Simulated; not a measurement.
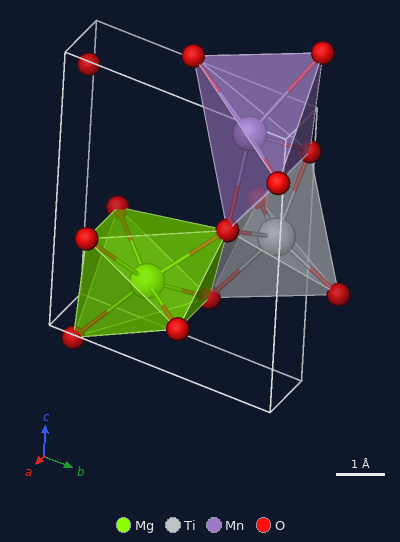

Figure 1. The structure as given in the input (polyhedral view of the cell of the calculation, seen slightly off an axis; polyhedra are completed across the faces of the cell).

## Single-point calculation of MgTiMnO₄

System: MgTiMnO₄ (Cm, 7 atoms in the cell).
Method: DFT PBE, scalar-relativistic, plane waves, PAW, spin-polarised.

The structure derives from a Materials Project entry. Figures and captions count atoms from 1; the log counts them from 0 in places.

What the program printed
```
Engine: dft, aarch64-unknown-linux-gnu
Pseudopotentials: kind: paw
Pseudopotential: Mg, paw, valence charge 10, recommended cutoff 420 eV (normal), Mg.paw
Pseudopotential: Ti, paw, valence charge 12, recommended cutoff 420 eV (normal), Ti.paw
Pseudopotential: Mn, paw, valence charge 15, recommended cutoff 420 eV (normal), Mn.paw
Pseudopotential: O, paw, valence charge 6, recommended cutoff 420 eV (normal), O.paw
Functional definition: PBE
  parameter kappa = 0.804
  parameter beta = 0.06672455060314922
  exchange = pbe_x(kappa = kappa, mu = beta*pi^2/3)
  correlation = pbe_c(beta = beta)
Crystal: 7 atoms, lattice volume = 91.630 Å³
Basis set: ecut = 420 eV, 1803 PW (Γ), exchange–correlation on 48×72×80 points (8 copies of the dense FFT grid, shifted against one another)
Bands: 40, of which v1, the nominal top of the filled ones, is band 31 counted from 1 (30 counted from 0)
Symmetry: 2 space group operations
Space group: Cm (ITA 8), of the structure as read, at distance tolerance 4.5e-5 Å
Magnetic group: BNS 8.32 (UNI 39), of the structure as read, at distance tolerance 4.5e-5 Å
k-points: 114 of 384 (time reversal used)
Non-local potential: Mg, projectors of the file, l = 0: 3, l = 1: 2, l = 2: 1
Non-local potential: Ti, projectors of the file, l = 0: 3, l = 1: 2, l = 2: 3, l = 3: 1
Non-local potential: Mn, projectors of the file, l = 0: 3, l = 1: 2, l = 2: 3, l = 3: 1
Non-local potential: O, projectors of the file, l = 0: 2, l = 1: 2, l = 2: 1
PAW form: soft (Blöchl's): semilocal exchange-correlation on the pseudo side does not see the compensation charge
PAW one-centre angular grid: Mg, 110 points (default); XC on 64 Gauss nodes
PAW one-centre angular grid: Ti, 590 points (default); XC on 64 Gauss nodes
PAW one-centre angular grid: Mn, 590 points (default); XC on 64 Gauss nodes
PAW one-centre angular grid: O, 110 points (default); XC on 64 Gauss nodes
Initial density: superposition of atomic densities (chi_scale 0.1, normalization cell, long waves kept (reshape's long-wave potential 0.07 eV rms))
Starting moments: Σ|m| = 4 μB on 1 of 7 sites
Initial wavefunctions: pseudopotential atomic-orbital guess
Functional: x = pbe(κ = 0.804, μ = 0.2195149727645171), c = pbe(β = 0.06672455060314922)
SCF iter   1: F=—  HF=-10600.831983 eV  |F-HF|=—  |Δ(HF+E_count)|=         —  Δρ=9.49e-2 (↑9.49e-2 ↓3.24e-2)  dr2=1.20e1  dr2_m=1.39e0  M=5.000 μB ∫|m|=5.000 μB  β_m=0.30  ethr=3.10e-3  ⟨swp⟩=6.3  Hψ=33157  notcnv=0  defer=18
Mixer restart at iter 1: flushing history
preconditioner: auto → Resta (q_TF=auto, 2.549 Å⁻¹)  ε∞=6.7  [insulator: Δε(μ)=1.147 eV  Ē_g=9.915 eV  σ=0.050 eV  W_gap=1.00  n_scr=26 (ndim 8)  ℏωp=23.6 eV  f_vac=0.050  D(μ)=0.00/eV (n_scr^D=0)  ε∞_Penn≈6.7]
spin=Collinear: Resta preconditioning applied to the charge; magnetization (m = ρ↑ − ρ↓) channel mixes plain (no charge-response kernel on spin).
SCF iter   2: F=—  HF=-10599.589512 eV  |F-HF|=—  |Δ(HF+E_count)|=    1.24e0  Δρ=5.00e-2 (↑5.00e-2 ↓2.03e-2)  dr2=3.58e0  dr2_m=5.63e-1  M=5.000 μB ∫|m|=5.001 μB  β_m=0.44  ethr=3.10e-3  ⟨swp⟩=2.5  Hψ=20084  notcnv=0  defer=572
SCF iter   3: F=—  HF=-10599.129794 eV  |F-HF|=—  |Δ(HF+E_count)|=   4.60e-1  Δρ=1.34e-2 (↑1.34e-2 ↓1.21e-2)  dr2=7.05e-1  dr2_m=2.18e-2  M=5.000 μB ∫|m|=5.005 μB  β_m=0.54  ethr=3.10e-3  ⟨swp⟩=2.8  Hψ=18280  notcnv=0  defer=578
SCF iter   4: F=—  HF=-10599.036586 eV  |F-HF|=—  |Δ(HF+E_count)|=   9.32e-2  Δρ=6.79e-3 (↑6.79e-3 ↓6.35e-3)  dr2=2.40e-1  dr2_m=8.52e-4  M=5.000 μB ∫|m|=5.008 μB  β_m=0.56  ethr=1.16e-3  ⟨swp⟩=2.5  Hψ=13002  notcnv=0  defer=472
SCF iter   5: F=—  HF=-10599.009872 eV  |F-HF|=—  |Δ(HF+E_count)|=         —  Δρ=4.58e-3 (↑4.58e-3 ↓2.63e-3)  dr2=5.11e-2  dr2_m=2.36e-3  M=5.000 μB ∫|m|=5.010 μB  β_m=0.56  ethr=3.93e-4  ⟨swp⟩=2.5  Hψ=14214  notcnv=0  defer=459
Mixer restart at iter 5: flushing history
SCF iter   6: F=—  HF=-10599.022796 eV  |F-HF|=—  |Δ(HF+E_count)|=   1.29e-2  Δρ=1.81e-3 (↑1.81e-3 ↓1.62e-3)  dr2=2.09e-2  dr2_m=1.50e-4  M=5.000 μB ∫|m|=5.010 μB  β_m=0.78  ethr=8.38e-5  ⟨swp⟩=2.0  Hψ=11397  notcnv=0  defer=459
SCF iter   7: F=—  HF=-10599.033940 eV  |F-HF|=—  |Δ(HF+E_count)|=   1.11e-2  Δρ=1.66e-3 (↑1.66e-3 ↓7.91e-4)  dr2=6.18e-3  dr2_m=2.94e-4  M=5.000 μB ∫|m|=5.010 μB  β_m=0.74  ethr=3.42e-5  ⟨swp⟩=2.2  Hψ=14073  notcnv=0  defer=459
SCF iter   8: F=—  HF=-10599.035698 eV  |F-HF|=—  |Δ(HF+E_count)|=   1.76e-3  Δρ=7.47e-4 (↑7.47e-4 ↓3.62e-4)  dr2=1.24e-3  dr2_m=4.82e-5  M=5.000 μB ∫|m|=5.010 μB  β_m=0.87  ethr=1.01e-5  ⟨swp⟩=2.0  Hψ=17697  notcnv=0  defer=459
SCF iter   9: F=—  HF=-10599.036353 eV  |F-HF|=—  |Δ(HF+E_count)|=   6.56e-4  Δρ=3.35e-4 (↑3.35e-4 ↓2.90e-4)  dr2=3.96e-4  dr2_m=1.45e-6  M=5.000 μB ∫|m|=5.010 μB  β_m=0.77  ethr=2.03e-6  ⟨swp⟩=2.0  Hψ=16092  notcnv=0  defer=460
SCF iter  10: F=—  HF=-10599.036485 eV  |F-HF|=—  |Δ(HF+E_count)|=   1.32e-4  Δρ=1.01e-4 (↑1.01e-4 ↓6.43e-5)  dr2=2.55e-5  dr2_m=9.75e-7  M=5.000 μB ∫|m|=5.010 μB  β_m=0.81  ethr=6.50e-7  ⟨swp⟩=2.1  Hψ=13863  notcnv=0  defer=458
SCF iter  11: F=—  HF=-10599.036413 eV  |F-HF|=—  |Δ(HF+E_count)|=   7.21e-5  Δρ=4.32e-5 (↑4.32e-5 ↓3.66e-5)  dr2=7.22e-6  dr2_m=4.30e-8  M=5.000 μB ∫|m|=5.010 μB  β_m=0.91  ethr=4.17e-8  ⟨swp⟩=2.0  Hψ=12895  notcnv=0  defer=458
SCF iter  12: F=—  HF=-10599.036421 eV  |F-HF|=—  |Δ(HF+E_count)|=   7.31e-6  Δρ=2.09e-5 (↑2.09e-5 ↓1.64e-5)  dr2=1.18e-6  dr2_m=3.24e-8  M=5.000 μB ∫|m|=5.010 μB  β_m=0.95  ethr=1.18e-8  ⟨swp⟩=2.0  Hψ=12891  notcnv=0  defer=458
SCF iter  13: F=—  HF=-10599.036422 eV  |F-HF|=—  |Δ(HF+E_count)|=   1.23e-6  Δρ=6.52e-6 (↑6.52e-6 ↓5.54e-6)  dr2=1.12e-7  dr2_m=1.64e-9  M=5.000 μB ∫|m|=5.010 μB  β_m=0.98  ethr=1.94e-9  ⟨swp⟩=2.0  Hψ=13253  notcnv=0  defer=458
SCF iter  14: F=—  HF=-10599.036422 eV  |F-HF|=—  |Δ(HF+E_count)|=   5.78e-8  Δρ=1.92e-6 (↑1.92e-6 ↓1.79e-6)  dr2=1.24e-8  dr2_m=6.05e-10  M=5.000 μB ∫|m|=5.010 μB  β_m=0.99  ethr=1.84e-10  ⟨swp⟩=2.0  Hψ=15097  notcnv=0  defer=458
SCF iter  15: F=-10599.036422 eV  HF=-10599.036422 eV  |F-HF|=2.15e-9  |Δ(HF+E_count)|=   1.22e-8  Δρ=1.13e-6 (↑1.03e-6 ↓1.13e-6)  dr2=3.22e-9  dr2_m=3.33e-11  M=5.000 μB ∫|m|=5.010 μB  ethr=2.04e-11  ⟨swp⟩=8.7  Hψ=31859  notcnv=0
SCF 1 converged in 15 iterations: F = -10599.036422 eV  dr2 = 3.22e-9
  greatest PAW one-centre occupation: 1.004 electrons in one spin orbital (limit 2), on the Mn atom at site 2 (counted from 0), in its partial waves of l = 1
```

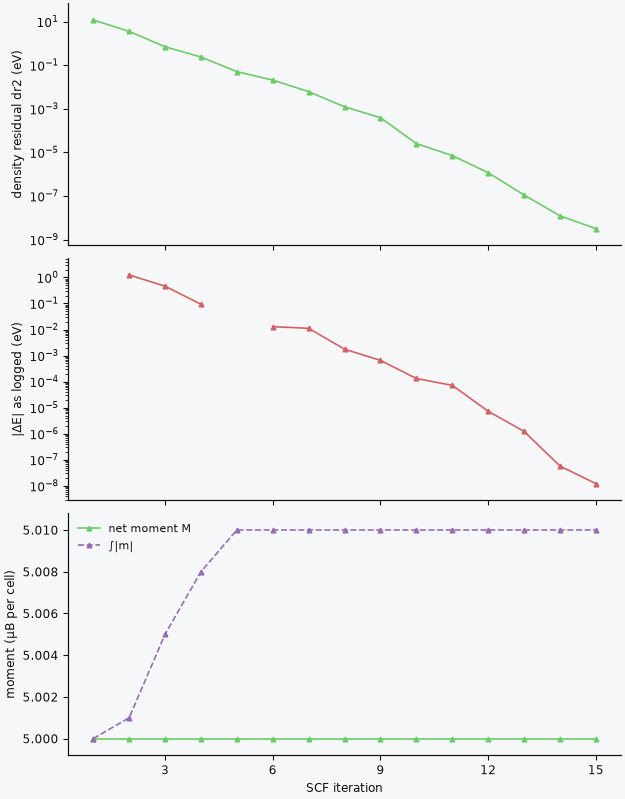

Figure 2. Convergence of the self-consistent field: density residual dr2, size of the energy change and magnetic moment against the SCF iteration. The residual falls at every step. The net moment stays at 5.0 μB per cell.

```
SCF converged after 15 iterations
Magnetization: 5.0000 μB (33.0000 up, 28.0000 down)
Absolute magnetization: 5.0106 μB (∫|ρ↑−ρ↓|, with the PAW one-centre terms)
Spin contamination: 0.0079 ħ² per cell (⟨S²⟩ above its minimum at these occupations)
Per-site moments (μB) at R_I (Å): [(0.0022116010677180275, 0.838054033333411), (0.03650112358259843, 0.7361154411622438), (3.8815763095716895, 0.8344446149351372), (0.057245586995326156, 0.8165972548261563), (0.04424723948705215, 0.7361154411622438), (0.10617576407981456, 0.8215472105592279), (0.04205775281763347, 0.8022755962699029)]
Free energy (F): -10599.036422 eV
Harris-Foulkes:  -10599.036422 eV  (|F-HF|=2.15e-9)
Internal energy: -10599.036422 eV  (E = F + TS)
E sigma→0 (E₀):  -10599.036422 eV
Fermi energy:    8.582670 eV
--- Per-component energies (eV) ---
  E_band       = -929.258146
  E_kinetic    = 1349.910819
  E_local      = -6933.287492  (includes V_loc(G=0)·N_el)
  E_nonlocal   = 543.968809
  E_hartree    = 2719.009497
  E_xc         = -534.273703
  E_vxc        = -679.899343  (∫ρ·V_xc dr)
  E_paw        = -3277.602474  (= ΣΔE_a)
  E_vpaw       = -647.978664  (= ΣTr[D̂ρ^β])
  E_aug_tail   = 0.010001  (compensation charges beyond the density's cutoff)
  E_ewald      = -4466.771879
  E_smearing   = -0.000000  (= −TS)
  E_closure    = -0.000000  (closes the sum)
  Σ components = -10599.036422   (vs F -10599.036422, Δ=0.00e0)
--- Forces (eV/Å), atoms counted from 1 ---
  atom   1  Mg    -0.00407842     0.00000000    -0.04474550
  atom   2  Ti    -0.10175380    -0.00000000     0.09684482
  atom   3  Mn     0.18006486     0.00000000    -0.16147166
  atom   4  O     -0.31007440    -0.00000000     0.28720658
  atom   5  O      0.03706795     0.00000000    -0.15501350
  atom   6  O      0.06921707     0.00000000    -0.15432325
  atom   7  O      0.12956203    -0.00000000     0.13148760
  max |Σ_I F_I| component: 1.49e-5 eV/Å
--- Stress (GPa, compression-positive) ---
       -2.859809      -0.000000       1.199608
       -0.000000      -1.902245       0.000000
        1.199608       0.000000       0.183105
  P = ⅓ Tr σ = -1.5263 GPa (-15.263 kbar)
--- Band table (eV; the first three rows and the last of 228) ---
  k-point 0 ↑: bands = ["-72.8961", "-66.8152", "-49.9727", "-41.7421", "-41.6709", "-41.5740", "-33.6129", "-33.5576", "-33.5480", "-26.3565", "-26.2658", "-26.2200", "-11.3516", "-10.3250", "-9.9552", "-9.7725", "1.6200", "2.3545", "2.5518", "2.8536", "3.1032", "3.4681", "3.5000", "3.7608", "4.1726", "4.5703", "4.8963", "5.1381", "6.2160", "6.5961", "7.1210", "7.7903", "7.9528", "9.4003", "9.7079", "10.3677", "11.5823", "11.6331", "11.8239", "14.1583"]
  k-point 1 ↑: bands = ["-72.8961", "-66.8152", "-49.9727", "-41.7421", "-41.6709", "-41.5740", "-33.6129", "-33.5576", "-33.5480", "-26.3566", "-26.2658", "-26.2202", "-11.3327", "-10.3325", "-9.9685", "-9.7753", "1.6717", "2.3620", "2.5133", "2.7642", "3.1625", "3.4401", "3.6004", "3.7138", "4.1632", "4.5551", "4.9467", "5.0982", "6.2096", "6.5805", "7.1662", "7.7588", "7.9107", "9.4330", "9.8149", "10.4164", "11.5777", "11.6329", "11.7631", "14.0001"]
  k-point 2 ↑: bands = ["-72.8961", "-66.8152", "-49.9727", "-41.7421", "-41.6709", "-41.5739", "-33.6129", "-33.5576", "-33.5480", "-26.3568", "-26.2658", "-26.2206", "-11.2841", "-10.3533", "-10.0015", "-9.7809", "1.8124", "2.3815", "2.4200", "2.6948", "3.1488", "3.3724", "3.5261", "3.9174", "4.1498", "4.5320", "5.0001", "5.0608", "6.1927", "6.5404", "7.2674", "7.6830", "7.8139", "9.5060", "10.0566", "10.5572", "11.5530", "11.6325", "11.6525", "13.6694"]
  k-point 113 ↓: bands = ["-68.0932", "-66.8133", "-49.9114", "-37.0455", "-36.9726", "-36.8687", "-33.6104", "-33.5549", "-33.5542", "-26.3421", "-26.3013", "-26.1475", "-10.5784", "-10.0872", "-9.8860", "-9.7104", "1.6150", "2.1740", "2.6149", "2.8946", "3.6786", "3.8256", "4.0171", "4.2399", "4.5724", "4.7844", "5.1119", "5.2349", "9.4712", "9.6022", "9.8489", "10.1150", "10.4676", "10.6809", "10.9507", "11.0269", "11.4778", "12.4232", "14.9289", "15.0956"]
--- Löwdin populations: 7 sites ---
  site symbol       q [e]    m [muB]
     0     Mg      8.4161     0.0010
     1     Ti     10.7283     0.0658
     2     Mn     13.7925     4.5447
     3      O      7.0210     0.0835
     4      O      6.8446     0.0541
     5      O      7.0064     0.1520
     6      O      6.8538     0.0543
  spilling = 0.005529 (of n_electrons = 61.000000)
--- Bader charges: 7 sites ---
  site symbol  charge [e]  shift [e]    m [muB]
     0     Mg      1.7442     0.0035     0.0032
     1     Ti      2.1760     0.0059     0.0552
     2     Mn      1.3856     0.0011     4.4937
     3      O     -1.3776     0.0027     0.1113
     4      O     -1.2580     0.0034     0.0741
     5      O     -1.3664     0.0020     0.1836
     6      O     -1.3039     0.0024     0.0790
  estimated error of the sums over rays = 5.7e-4 e
```

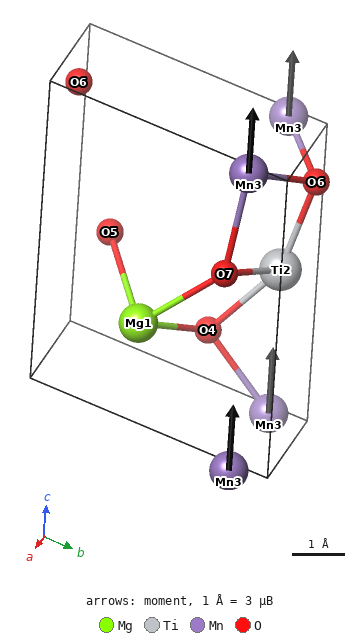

Figure 3. Magnetic moments of the sites as black arrows (ball-and-stick view of the cell of the calculation, seen slightly off an axis; atoms are numbered from 1 in the order of the input); small moments hardly show. The run is collinear, so the axis drawn is arbitrary. Site moments: Mn3 (3.88 μB); O6 (0.11 μB); O4 (0.06 μB). They are counted near the atoms and needn't add up to the moment of the cell.

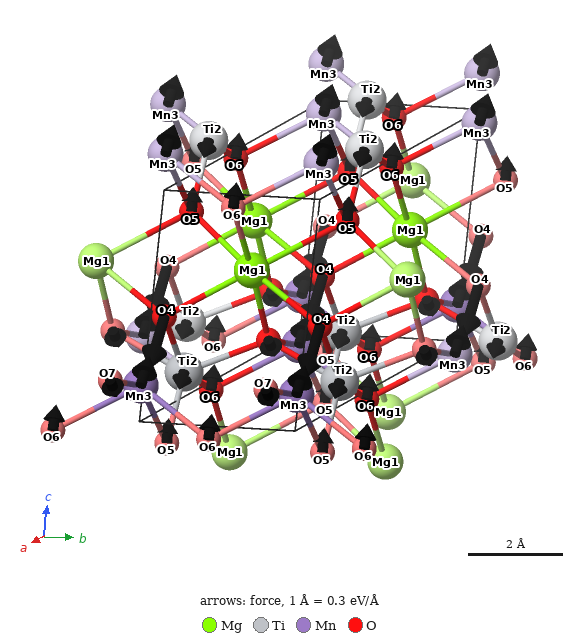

Figure 4. Forces on the atoms as black arrows (ball-and-stick view of the cell 2 times as large as that of the calculation, set on its symmetry axes, seen slightly off an axis; neighbours outside the cell are drawn fainter; atoms are numbered from 1 in the order of the input). The largest act on O4 (0.42 eV/Å); Mn3 (0.24 eV/Å); O7 (0.18 eV/Å); O6 (0.17 eV/Å), among others. The geometry is not a stationary point of this energy.

This output came from the following input.

Input file
```yaml
crystal:
  lattice:
    - [0.0, 3.501246764, 0.0]
    - [-1.69947834, 0.0, 4.734617032]
    - [5.5275376132, -1.750623382, 0.0]
  atoms:
    - { symbol: Mg, position: [0.61846779, 0.37204442, 0.23693558] }
    - { symbol: Ti, position: [0.26065716, 0.88677178, 0.52131432] }
    - { symbol: Mn, position: [0.98380291, 0.83738565, 0.96760582], spin: 4.0 }
    - { symbol: O, position: [0.09122331, 0.5819652, 0.18244662] }
    - { symbol: O, position: [0.19659959, 0.16828637, 0.39319918] }
    - { symbol: O, position: [0.45202304, 0.0373139, 0.90404608] }
    - { symbol: O, position: [0.77817875, 0.73528068, 0.5563575] }
magnetization:
  spin_polarized: true
basis:
  ecutwfc: 420
  fft_grid_basis: typed
kpoints:
  mp_grid: { grid: [8, 6, 8] }
hamiltonian:
  xc: pbe
  pseudopotentials: { kind: paw }
scf:
  occupations: { method: gaussian, width: 0.05 }
output:
  forces: true
  stress: true
  eigenvalues: true
  bader: true
  write_density: true
  volumetric_format: npy
  populations: true
  elf: true
```

Launch command:
```bash
dft run input.yaml --threads 2 --pin off --max-ram 4096MiB --backend cpu --events-out ev --progress --plain --runs-dir out
```

Results in brief

```json
{"quantity": "outcome", "value": "converged"}
{"quantity": "space group (tolerance 0.01 Å)", "value": "Cm (8)"}
{"quantity": "electrons treated", "value": "61"}
{"quantity": "free energy", "value": "−10599.0364 eV"}
{"quantity": "Fermi energy", "value": "8.583 eV"}
{"quantity": "gap on the k-point mesh", "value": "1.26 eV"}
{"quantity": "net moment of the cell", "value": "5.00 μB"}
{"quantity": "integrated absolute moment", "value": "5.01 μB"}
{"quantity": "pressure", "value": "−1.53 GPa"}
{"quantity": "largest force (length of the vector)", "value": "0.423 eV/Å"}
{"quantity": "hardware", "value": "2 threads of Arm Neoverse N1, 98 GiB of memory available, shared host"}
{"quantity": "wall time", "value": "3.2 min (CPU time 6.2 min)"}
{"quantity": "peak memory", "value": "0.8 GiB"}
```

Semilocal DFT without U tends to delocalise the d electrons of such compounds and to underestimate the gap.
